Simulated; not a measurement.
# I_F (+1) in a 54-atom cell of LiF (Fm-3m)

How does the lattice of LiF (Fm-3m) respond to I_F at charge +1, and which states lie at the filling edge? The model is a cell of 54 host atoms with 1 F taken out and 1 I put in.

Method: plane-wave PAW DFT, PBEsol and HSE06; relaxation and single points of a defect supercell at fixed charge in a uniform background.

## 1. Starting point

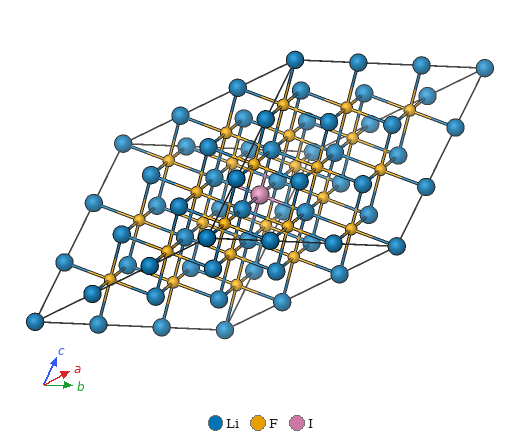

Start, viewed from a free direction; lithium blue, fluorine orange, iodine pink. Bonds to atoms that aren't drawn are left out. Some periodic images of atoms are drawn too.

The cell holds 54 atoms: 27 Li, 26 F and 1 I. Cell: a = 8.499 Å, b = 8.499 Å, c = 8.499 Å, α = 60.0°, β = 60.0°, γ = 60.0°. It derives from LiF (space group Fm-3m). Nearest the centre at fractional (0.500, 0.500, 0.500): I28 at 0.00 Å, Li29 at 2.00 Å, Li35 at 2.00 Å, Li51 at 2.00 Å, Li47 at 2.00 Å, Li45 at 2.00 Å, Li33 at 2.00 Å, F12 at 2.83 Å. The cell carries charge +1.

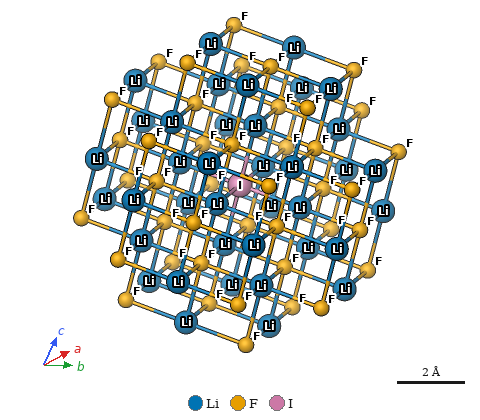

The atoms within 5 Å of the centre.

As a file:

```xyz
54
Lattice="0.0000 6.0099 6.0099 6.0099 0.0000 6.0099 6.0099 6.0099 0.0000" Properties=species:S:1:pos:R:3 pbc="T T T"
Li    0.0000    0.0000    0.0000
F     2.0033    2.0033    2.0033
Li    2.0033    2.0033    0.0000
F     4.0066    4.0066    2.0033
Li    4.0066    4.0066    0.0000
F     6.0099    6.0099    2.0033
Li    2.0033    0.0000    2.0033
F     4.0066    2.0033    4.0066
Li    4.0066    2.0033    2.0033
F     6.0099    4.0066    4.0066
Li    6.0099    4.0066    2.0033
F     8.0132    6.0099    4.0066
Li    4.0066    0.0000    4.0066
F     6.0099    2.0033    6.0099
Li    6.0099    2.0033    4.0066
F     8.0132    4.0066    6.0099
Li    8.0132    4.0066    4.0066
F    10.0165    6.0099    6.0099
Li    0.0000    2.0033    2.0033
F     2.0033    4.0066    4.0066
Li    2.0033    4.0066    2.0033
F     4.0066    6.0099    4.0066
Li    4.0066    6.0099    2.0033
F     6.0099    8.0132    4.0066
Li    2.0033    2.0033    4.0066
F     4.0066    4.0066    6.0099
Li    4.0066    4.0066    4.0066
I     6.0099    6.0099    6.0099
Li    6.0099    6.0099    4.0066
F     8.0132    8.0132    6.0099
Li    4.0066    2.0033    6.0099
F     6.0099    4.0066    8.0132
Li    6.0099    4.0066    6.0099
F     8.0132    6.0099    8.0132
Li    8.0132    6.0099    6.0099
F    10.0165    8.0132    8.0132
Li    0.0000    4.0066    4.0066
F     2.0033    6.0099    6.0099
Li    2.0033    6.0099    4.0066
F     4.0066    8.0132    6.0099
Li    4.0066    8.0132    4.0066
F     6.0099   10.0165    6.0099
Li    2.0033    4.0066    6.0099
F     4.0066    6.0099    8.0132
Li    4.0066    6.0099    6.0099
F     6.0099    8.0132    8.0132
Li    6.0099    8.0132    6.0099
F     8.0132   10.0165    8.0132
Li    4.0066    4.0066    8.0132
F     6.0099    6.0099   10.0165
Li    6.0099    6.0099    8.0132
F     8.0132    8.0132   10.0165
Li    8.0132    8.0132    8.0132
F    10.0165   10.0165   10.0165
```

The host's dielectric constants go in as inputs: 2.09 for the electrons alone, 9.46 with the ions, from a response run on this crystal (DFPT, PBEsol) at that run's own cell.

The cell's shortest repeat is 8.5 Å.

The run is spin-polarised, with the moment locked to 1 μB.

## 2. Geometry, PBEsol

Random displacements of about 0.05 Å break the site symmetry at the start, so that the relaxation can reach a distorted minimum if there is one. Forces are taken at one point at (¼, ¼, ¼). The cell holds 1 electron fewer than the neutral one, with a uniform background that keeps it neutral on the whole. The electron count is odd, so at least one spin is unpaired; this run locks the moment at 1 μB.

A first try with fixed occupations did not converge (100 cycles in all, 38 s). This run has a Fermi–Dirac width of 0.01 eV.

Contents of qp1_M1.relax_smeared/input.yaml:

```yaml
crystal:
  lattice:
    - [0.0, 2.00329385, 2.00329385]
    - [2.00329385, 0.0, 2.00329385]
    - [2.00329385, 2.00329385, 0.0]
  atoms:
    - { symbol: Li, position: [0.0, 0.0, 0.0] }
    - { symbol: F, position: [0.5, 0.5, 0.5] }
  supercell: [3, 3, 3]
  defects: [{ substitution: { at: 27, symbol: I } }]
total_charge: 1
basis:
  ecutwfc: 420
  xc_grid: 2
hamiltonian:
  xc: pbesol
  pseudopotentials: { kind: paw, paw: { folder: soft_1 }, xc_functional: pbe }
kpoints:
  mp_grid: { grid: [1, 1, 1], shift: [0.25, 0.25, 0.25] }
magnetization:
  spin_polarized: true
  initial_magnetization: 1
  spin_locking: { lock_magnetization: hard }
scf:
  occupations: { method: fermi_dirac, width: 0.01 }
  max_iter: 100
output:
  forces: true
  charged_corrections:
    epsilon: 2.09
    static_epsilon: 9.46
    defect_position: [0.5, 0.5, 0.5]
relax:
  f_tol: 0.02
  max_steps: 60
  random_displacement: { amplitude: 0.05, seed: 5049 }
checkpoint:
  write: "../qp1_M1.relax_smeared.run"
  compress: false
  write_wavefunctions: true
  write_every: 100000
```

The run is started by

```console
$ dft run input.yaml --threads 8 --pin off --max-ram 18841MiB --backend cpu --events-out ev --progress --plain --runs-dir out
```

Numbers of over 12 decimals in the logs are rounded to 6 here.

Output:

```text
[... repeated set-up lines and file paths are left out, and long positions are rounded to six places ...]
Engine: dft, aarch64-unknown-linux-gnu
Pseudopotentials: kind: paw
Pseudopotential: Li, paw, valence charge 3, recommended cutoff 420 eV (normal), soft_1/Li.paw
Pseudopotential: F, paw, valence charge 7, recommended cutoff 420 eV (normal), soft_1/F.paw
Pseudopotential: I, paw, valence charge 17, recommended cutoff 420 eV (normal), soft_1/I.paw
Functional definition: PBEsol
  exchange = pbesol_x
  correlation = pbesol_c
Crystal: 54 atoms, lattice volume = 434.138 Å³
Basis set: ecut = 420 eV, 8441 PW (Γ), exchange–correlation on 120×120×120 points (8 copies of the dense FFT grid, shifted against one another)
Bands: 194, of which v1, the nominal top of the filled ones, is band 140 counted from 1 (139 counted from 0)
Symmetry: 1 space group operations
k-points: 1
Non-local potential: Li, projectors of the file, l = 0: 3, l = 1: 2, l = 2: 1
Non-local potential: F, projectors of the file, l = 0: 2, l = 1: 2, l = 2: 1
Non-local potential: I, projectors of the file, l = 0: 2, l = 1: 2, l = 2: 2, l = 3: 1
PAW form: soft (Blöchl's): semilocal exchange-correlation on the pseudo side does not see the compensation charge
PAW frozen core: F, regenerated for the run's functional, and the local potential with it (the file was generated under x = pbe(κ = 0.804, μ = 0.219515), c = pbe(β = 0.066725))
PAW frozen core: I, regenerated for the run's functional, and the local potential with it (the file was generated under x = pbe(κ = 0.804, μ = 0.219515), c = pbe(β = 0.066725))
PAW one-centre angular grid: Li, 110 points (default); XC on 64 Gauss nodes
PAW one-centre angular grid: F, 110 points (default); XC on 64 Gauss nodes
PAW one-centre angular grid: I, 590 points (default); XC on 64 Gauss nodes
Initial density: superposition of atomic densities (chi_scale 0.1, normalization cell, long waves kept (reshape's long-wave potential 0.97 eV rms))
Starting moments: Σ|m| = 1 μB on 54 of 54 sites
Initial wavefunctions: pseudopotential atomic-orbital guess
Functional: x = pbesol(κ = 0.804, μ = 0.123457), c = pbesol(β = 0.046)
SCF iter   1: F=—  HF=-33814.008511 eV  |F-HF|=—  |Δ(HF+E_count)|=         —  Δρ=4.72e-2 (↑4.05e-2 ↓4.72e-2)  dr2=4.88e1  dr2_m=2.24e-1  M=1.000 μB ∫|m|=1.024 μB  β_m=0.30  ethr=3.10e-3  ⟨swp⟩=8.0  Hψ=2028  notcnv=0  defer=74
preconditioner: auto → Resta (q_TF=auto, 2.534 Å⁻¹)  ε∞=3.1  [insulator: Δε(μ)=0.035 eV  Ē_g=18.183 eV  σ=0.010 eV  W_gap=0.71  n_scr=112 (ndim 8)  ℏωp=26.1 eV  f_vac=0.000  D(μ)=24.89/eV (n_scr^D=258)  ε∞_Penn≈3.1]
spin=Collinear: Resta preconditioning applied to the charge; magnetization (m = ρ↑ − ρ↓) channel mixes plain (no charge-response kernel on spin).
SCF iter   2: F=—  HF=-33805.477390 eV  |F-HF|=—  |Δ(HF+E_count)|=    8.53e0  Δρ=3.14e-2 (↑2.51e-2 ↓3.14e-2)  dr2=2.16e1  dr2_m=2.21e-1  M=1.000 μB ∫|m|=1.035 μB  β_m=0.51  ethr=3.10e-3  ⟨swp⟩=4.0  Hψ=764  notcnv=0  defer=96
SCF iter   3: F=—  HF=-33802.105328 eV  |F-HF|=—  |Δ(HF+E_count)|=    3.37e0  Δρ=4.48e-2 (↑1.51e-2 ↓4.48e-2)  dr2=1.34e1  dr2_m=1.22e0  M=1.000 μB ∫|m|=1.142 μB  β_m=0.44  ethr=3.10e-3  ⟨swp⟩=4.0  Hψ=1056  notcnv=0  defer=92
SCF iter   4: F=—  HF=-33801.385226 eV  |F-HF|=—  |Δ(HF+E_count)|=   7.20e-1  Δρ=2.01e-2 (↑5.77e-3 ↓2.01e-2)  dr2=2.13e0  dr2_m=3.56e-1  M=1.000 μB ∫|m|=1.173 μB  β_m=0.45  ethr=3.10e-3  ⟨swp⟩=2.0  Hψ=678  notcnv=0  defer=92
SCF iter   5: F=—  HF=-33801.021858 eV  |F-HF|=—  |Δ(HF+E_count)|=   3.63e-1  Δρ=1.14e-2 (↑4.84e-3 ↓1.14e-2)  dr2=5.98e-1  dr2_m=1.54e-1  M=1.000 μB ∫|m|=1.118 μB  β_m=0.58  ethr=7.63e-4  ⟨swp⟩=2.0  Hψ=503  notcnv=0  defer=92
SCF iter   6: F=—  HF=-33801.096922 eV  |F-HF|=—  |Δ(HF+E_count)|=   7.51e-2  Δρ=1.13e-2 (↑3.82e-3 ↓1.13e-2)  dr2=6.72e-1  dr2_m=1.12e-1  M=1.000 μB ∫|m|=1.115 μB  β_m=0.52  ethr=2.14e-4  ⟨swp⟩=3.0  Hψ=575  notcnv=0  defer=92
SCF iter   7: F=—  HF=-33801.026764 eV  |F-HF|=—  |Δ(HF+E_count)|=   7.02e-2  Δρ=5.94e-3 (↑1.33e-3 ↓5.94e-3)  dr2=1.71e-1  dr2_m=3.45e-2  M=1.000 μB ∫|m|=1.065 μB  β_m=0.54  ethr=2.14e-4  ⟨swp⟩=2.0  Hψ=460  notcnv=0  defer=96
SCF iter   8: F=—  HF=-33801.028011 eV  |F-HF|=—  |Δ(HF+E_count)|=   1.25e-3  Δρ=6.04e-3 (↑1.14e-3 ↓6.04e-3)  dr2=1.83e-1  dr2_m=3.20e-2  M=1.000 μB ∫|m|=1.061 μB  β_m=0.43  ethr=6.13e-5  ⟨swp⟩=3.0  Hψ=431  notcnv=0  defer=96
SCF iter   9: F=—  HF=-33801.019545 eV  |F-HF|=—  |Δ(HF+E_count)|=   8.47e-3  Δρ=2.11e-3 (↑5.86e-4 ↓2.11e-3)  dr2=2.58e-2  dr2_m=3.75e-3  M=1.000 μB ∫|m|=1.054 μB  β_m=0.37  ethr=6.13e-5  ⟨swp⟩=2.0  Hψ=304  notcnv=0  defer=96
SCF iter  10: F=—  HF=-33801.017516 eV  |F-HF|=—  |Δ(HF+E_count)|=   2.03e-3  Δρ=1.17e-3 (↑3.30e-4 ↓1.17e-3)  dr2=7.00e-3  dr2_m=1.23e-3  M=1.000 μB ∫|m|=1.046 μB  β_m=0.37  ethr=9.23e-6  ⟨swp⟩=3.0  Hψ=393  notcnv=0  defer=96
SCF iter  11: F=—  HF=-33801.018016 eV  |F-HF|=—  |Δ(HF+E_count)|=   5.00e-4  Δρ=8.92e-4 (↑2.42e-4 ↓8.92e-4)  dr2=3.95e-3  dr2_m=7.26e-4  M=1.000 μB ∫|m|=1.045 μB  β_m=0.34  ethr=2.51e-6  ⟨swp⟩=1.5  Hψ=389  notcnv=0  defer=96
SCF iter  12: F=—  HF=-33801.018002 eV  |F-HF|=—  |Δ(HF+E_count)|=   1.45e-5  Δρ=4.28e-4 (↑1.77e-4 ↓4.28e-4)  dr2=1.15e-3  dr2_m=1.70e-4  M=1.000 μB ∫|m|=1.044 μB  β_m=0.39  ethr=1.42e-6  ⟨swp⟩=1.5  Hψ=293  notcnv=0  defer=96
SCF iter  13: F=—  HF=-33801.018069 eV  |F-HF|=—  |Δ(HF+E_count)|=   6.72e-5  Δρ=2.55e-4 (↑8.87e-5 ↓2.55e-4)  dr2=3.42e-4  dr2_m=5.87e-5  M=1.000 μB ∫|m|=1.044 μB  β_m=0.39  ethr=4.13e-7  ⟨swp⟩=1.5  Hψ=373  notcnv=0  defer=96
SCF iter  14: F=—  HF=-33801.018090 eV  |F-HF|=—  |Δ(HF+E_count)|=   2.12e-5  Δρ=3.06e-4 (↑4.60e-5 ↓3.06e-4)  dr2=4.24e-4  dr2_m=9.06e-5  M=1.000 μB ∫|m|=1.044 μB  β_m=0.30  ethr=1.23e-7  ⟨swp⟩=1.5  Hψ=373  notcnv=0  defer=96
SCF iter  15: F=—  HF=-33801.018082 eV  |F-HF|=—  |Δ(HF+E_count)|=   7.87e-6  Δρ=5.11e-5 (↑2.20e-5 ↓5.11e-5)  dr2=1.77e-5  dr2_m=2.33e-6  M=1.000 μB ∫|m|=1.044 μB  β_m=0.49  ethr=1.23e-7  ⟨swp⟩=1.5  Hψ=293  notcnv=0  defer=96
SCF iter  16: F=—  HF=-33801.018083 eV  |F-HF|=—  |Δ(HF+E_count)|=   1.06e-6  Δρ=2.32e-5 (↑1.05e-5 ↓2.32e-5)  dr2=3.69e-6  dr2_m=4.32e-7  M=1.000 μB ∫|m|=1.044 μB  β_m=0.73  ethr=3.58e-9  ⟨swp⟩=3.5  Hψ=953  notcnv=0
SCF iter  17: F=—  HF=-33801.018084 eV  |F-HF|=—  |Δ(HF+E_count)|=   6.46e-7  Δρ=3.52e-5 (↑4.55e-6 ↓3.52e-5)  dr2=5.96e-6  dr2_m=1.11e-6  M=1.000 μB ∫|m|=1.044 μB  β_m=0.55  ethr=1.32e-9  ⟨swp⟩=3.0  Hψ=759  notcnv=0
SCF iter  18: F=—  HF=-33801.018084 eV  |F-HF|=—  |Δ(HF+E_count)|=   1.07e-7  Δρ=2.76e-5 (↑2.68e-6 ↓2.76e-5)  dr2=3.63e-6  dr2_m=6.93e-7  M=1.000 μB ∫|m|=1.044 μB  β_m=0.37  ethr=1.32e-9  ⟨swp⟩=2.5  Hψ=758  notcnv=0
[...]
relax step   4: F+E_penalty+E_count = -33807.14032660 eV  Δ(F+E_penalty+E_count) = -3.309e-1 eV  max|allowed force component| = 2.677e-1 eV/Å  Δτ_max = 0.0998 Å  (6 SCF iters, dr2 threshold 1.00e-4 eV, accepted)
relax step   5: F+E_penalty+E_count = -33807.09632566 eV  Δ(F+E_penalty+E_count) = +4.400e-2 eV  max|allowed force component| = 1.868e-1 eV/Å  Δτ_max = 0.1732 Å  (12 SCF iters, dr2 threshold 4.48e-6 eV, rejected (line search))
relax step   6: F+E_penalty+E_count = -33807.17760817 eV  Δ(F+E_penalty+E_count) = -3.728e-2 eV  max|allowed force component| = 6.775e-2 eV/Å  Δτ_max = 0.0717 Å  (10 SCF iters, accepted)
relax step   7: F+E_penalty+E_count = -33807.18132003 eV  Δ(F+E_penalty+E_count) = -3.712e-3 eV  max|allowed force component| = 2.184e-2 eV/Å  Δτ_max = 0.0121 Å  (8 SCF iters, accepted)
SCF iter   1: F=—  HF=-33807.181170 eV  |F-HF|=—  |Δ(HF+E_count)|=         —  Δρ=2.11e-4 (↑1.76e-4 ↓2.11e-4)  dr2=2.66e-4  dr2_m=8.67e-6  M=1.000 μB ∫|m|=1.106 μB  β_m=0.30  ethr=1.05e-6  ⟨swp⟩=5.0  Hψ=829  notcnv=0  defer=92
SCF iter   2: F=—  HF=-33807.181223 eV  |F-HF|=—  |Δ(HF+E_count)|=   5.33e-5  Δρ=1.43e-4 (↑1.25e-4 ↓1.43e-4)  dr2=1.29e-4  dr2_m=2.65e-6  M=1.000 μB ∫|m|=1.106 μB  β_m=0.60  ethr=9.54e-8  ⟨swp⟩=1.0  Hψ=448  notcnv=0  defer=92
SCF iter   3: F=—  HF=-33807.181268 eV  |F-HF|=—  |Δ(HF+E_count)|=   4.46e-5  Δρ=5.47e-5 (↑3.10e-5 ↓5.47e-5)  dr2=2.14e-5  dr2_m=1.18e-6  M=1.000 μB ∫|m|=1.106 μB  β_m=0.54  ethr=4.62e-8  ⟨swp⟩=2.0  Hψ=575  notcnv=0  defer=92
SCF iter   4: F=—  HF=-33807.181824 eV  |F-HF|=—  |Δ(HF+E_count)|=   5.56e-4  Δρ=1.41e-5 (↑7.50e-6 ↓1.41e-5)  dr2=1.36e-6  dr2_m=1.10e-7  M=1.000 μB ∫|m|=1.106 μB  β_m=0.61  ethr=7.68e-9  ⟨swp⟩=2.0  Hψ=464  notcnv=0  defer=92
SCF iter   5: F=—  HF=-33807.181824 eV  |F-HF|=—  |Δ(HF+E_count)|=   9.73e-8  Δρ=4.48e-6 (↑3.90e-6 ↓4.48e-6)  dr2=1.77e-7  dr2_m=2.84e-9  M=1.000 μB ∫|m|=1.106 μB  β_m=0.60  ethr=4.86e-10  ⟨swp⟩=2.0  Hψ=476  notcnv=0  defer=92
iter 6 did not close the SCF: its close was put off for a magnetic moment that had not settled (scf_convergence_deferred on its scf_iter line)
SCF iter   6: F=-33807.181824 eV  HF=-33807.181824 eV  |F-HF|=1.08e-8  |Δ(HF+E_count)|=   2.79e-8  Δρ=1.57e-6 (↑1.26e-6 ↓1.57e-6)  dr2=2.06e-8  dr2_m=7.26e-10  M=1.000 μB ∫|m|=1.106 μB  β_m=0.68  ethr=3.58e-11  ⟨swp⟩=4.0  Hψ=959  notcnv=0
SCF iter   7: F=-33807.181824 eV  HF=-33807.181824 eV  |F-HF|=2.76e-10  |Δ(HF+E_count)|=   1.52e-8  Δρ=6.37e-7 (↑5.67e-7 ↓6.37e-7)  dr2=3.58e-9  dr2_m=3.56e-11  M=1.000 μB ∫|m|=1.106 μB  ethr=7.37e-12  ⟨swp⟩=1.0  Hψ=916  notcnv=0
SCF 8 converged in 7 iterations: F = -33807.181824 eV  dr2 = 3.58e-9
relax step   8: F+E_penalty+E_count = -33807.18182374 eV  Δ(F+E_penalty+E_count) = -5.037e-4 eV  max|allowed force component| = 1.161e-2 eV/Å  Δτ_max = 0.0035 Å  (7 SCF iters, accepted)
NSCF: frozen V_eff on 1 k-points
the band table was solved once a step of the walk had ended and its energy, with any forces and stress, was formed, with the checks that follow a solve (1778 applications of the Hamiltonian). They found nothing against the state; [...]
SCF converged after 7 iterations
Stability checked in part: among states of this total moment the steps that led to this state did not find it unstable. No probe was made; neither looks for a lower state of another moment (fixed_total_moment; see scf.lower_state_search)
Magnetization: 1.0000 μB (140.0000 up, 139.0000 down)
Absolute magnetization: 1.0789 μB (∫|ρ↑−ρ↓|, with the PAW one-centre terms)
Spin contamination: 0.0015 ħ² per cell (⟨S²⟩ above its minimum at these occupations)
Per-site moments (μB) at R_I (Å): [(6.310734373987537e-6, 0.787971), (-4.5401406199420475e-5, 0.818098), (2.2261816252565215e-7, 0.794044), [... 51 left out ...]
Free energy (F): -33807.181824 eV
Harris-Foulkes:  -33807.181824 eV  (|F-HF|=2.76e-10)
Internal energy: -33807.181823 eV  (E = F + TS)
E sigma→0 (E₀):  -33807.181824 eV
Entropy (-TS):   -0.000000 eV (-0.000 meV/atom)
Fermi energy:    4.121465 (↑ 7.592213, ↓ 4.121465) eV
--- Per-component energies (eV) ---
  E_band       = -3298.144525
  E_kinetic    = 5795.393300
  E_local      = -18362.112923  (includes V_loc(G=0)·N_el)
  E_nonlocal   = 1874.826154
  E_hartree    = 6535.278975
  E_xc         = -2347.400900
  E_vxc        = -3005.262435  (∫ρ·V_xc dr)
  E_paw        = -10471.567108  (= ΣΔE_a)
  E_vpaw       = -2671.571824  (= ΣTr[D̂ρ^β])
  E_aug_tail   = 0.023312  (compensation charges beyond the density's cutoff)
  E_ewald      = -16833.138279
  E_core_change = 1.515645  (= ΣΔE_core)
  E_smearing   = -0.000000  (= −TS)
  E_closure    = -0.000000  (closes the sum)
  E_deformation_potential = 16.635215  (in the stress; not in F)
  Σ components = -33807.181824   (vs F -33807.181824, Δ=0.00e0)
--- Forces (eV/Å), atoms counted from 1 ---
  atom   1  Li     0.00073986     0.00021766     0.00103993
  atom   2  F      0.00253460     0.00494351    -0.00278304
  [... 7 atoms left out ...]
  atom  10  F      0.00283243    -0.00440145    -0.00294033
  [... 13 atoms left out ...]
  atom  24  F     -0.00210442    -0.00070046    -0.00218882
  [... 3 atoms left out ...]
  atom  28  I     -0.00300855    -0.00194663     0.00078273
  atom  29  Li     0.00307894     0.00633148     0.00644523
  [... 2 atoms left out ...]
  atom  32  F      0.00251364    -0.00405931    -0.00141451
  atom  33  Li     0.00435242     0.00432477     0.00363334
  [... 1 atom left out ...]
  atom  35  Li    -0.00292157    -0.01160722    -0.00019885
  [... 9 atoms left out ...]
  atom  45  Li     0.00369278     0.00514145     0.00289923
  [... 1 atom left out ...]
  atom  47  Li    -0.00700224    -0.00323960     0.00624969
  [... 3 atoms left out ...]
  atom  51  Li     0.00733382     0.01085162    -0.00407059
  [... 3 atoms left out ...]
  max |Σ_I F_I| component: 1.04e-5 eV/Å
--- Charged-cell corrections in eV (Makov–Payne, q = +1.000 e, ε = 9.460) ---
  F (periodic)     = -33807.181824  (uncorrected; the corrections below are reported, never added to it)
  E_corr1          = +0.290309  (monopole, q²α_M/2εL)
  F Makov-Payne    = -33806.891514  (F + E_corr1; no measured alignment; for a localised charge, not one spread in a band: unchecked)
  no potential alignment in this run, which stands beside a crystal: run the host's input off dft write-host-input, and read the two finished runs by dft place-levels (neither reads a slab, a wire or a sheet, whose cell leaves a vacuum)
--- Band table (eV) ---
  k-point 0 ↑: bands = ["-39.9855", "-39.9026", "-39.8843", "-39.5677", [... 186 left out ...] "19.1813", "19.2084", "19.2251", "19.3074"]
  k-point 0 ↓: bands = ["-39.8266", "-39.7784", "-39.7623", "-39.5421", [... 186 left out ...] "19.1981", "19.2160", "19.2615", "19.3397"]
--- Relaxed structure (8 steps of the walk, 7 accepted, 0 SCFs on fresh bases) ---
  F+E_penalty+E_count = -33807.18182374 eV   max|allowed force component| = 1.161e-2 eV/Å
  atoms:
    - { symbol: Li, position: [-9.333319266947759e-6, 9.685142377497802e-5, -0.000592] }
    - { symbol: F, position: [0.167180, 0.167799, 0.162494] }
    [... 7 atoms left out ...]
    - { symbol: F, position: [0.154960, 0.499012, 0.499203] }
    [... 13 atoms left out ...]
    - { symbol: F, position: [0.500466, 0.163758, 0.833933] }
    [... 3 atoms left out ...]
    - { symbol: I, position: [0.499369, 0.499660, 0.500467] }
    - { symbol: Li, position: [0.300644, 0.301023, 0.678230] }
    [... 2 atoms left out ...]
    - { symbol: F, position: [0.500792, 0.835786, 0.164956] }
    - { symbol: Li, position: [0.287225, 0.694723, 0.316357] }
    [... 1 atom left out ...]
    - { symbol: Li, position: [0.307041, 0.712260, 0.683651] }
    [... 9 atoms left out ...]
    - { symbol: Li, position: [0.693192, 0.287984, 0.315424] }
    [... 1 atom left out ...]
    - { symbol: Li, position: [0.712485, 0.303307, 0.682823] }
    [... 3 atoms left out ...]
    - { symbol: Li, position: [0.697645, 0.699959, 0.315250] }
    [... 3 atoms left out ...]
```

It took 52 s on 8 threads of Arm Neoverse V1, shared host; peak memory 1.3 GiB.

(Part 1 of 3 ends here.)

[Logs are printed without paths, hosts, clocks, repeated set-up lines and the standing remarks that a program may print on its own settings, such as how far it seeks lower states.]

[Hosts, paths, dates, database ids (printed as entryN), source tags and the programs' standing remarks are cut or masked in the printed files.]

[A defect's name tells the site on which it was built; relaxed atoms can leave that site.]

[For some hosts the program warned that the k-mesh of the response run may be too coarse for force constants and the static dielectric constant; such warnings are not shown here.]
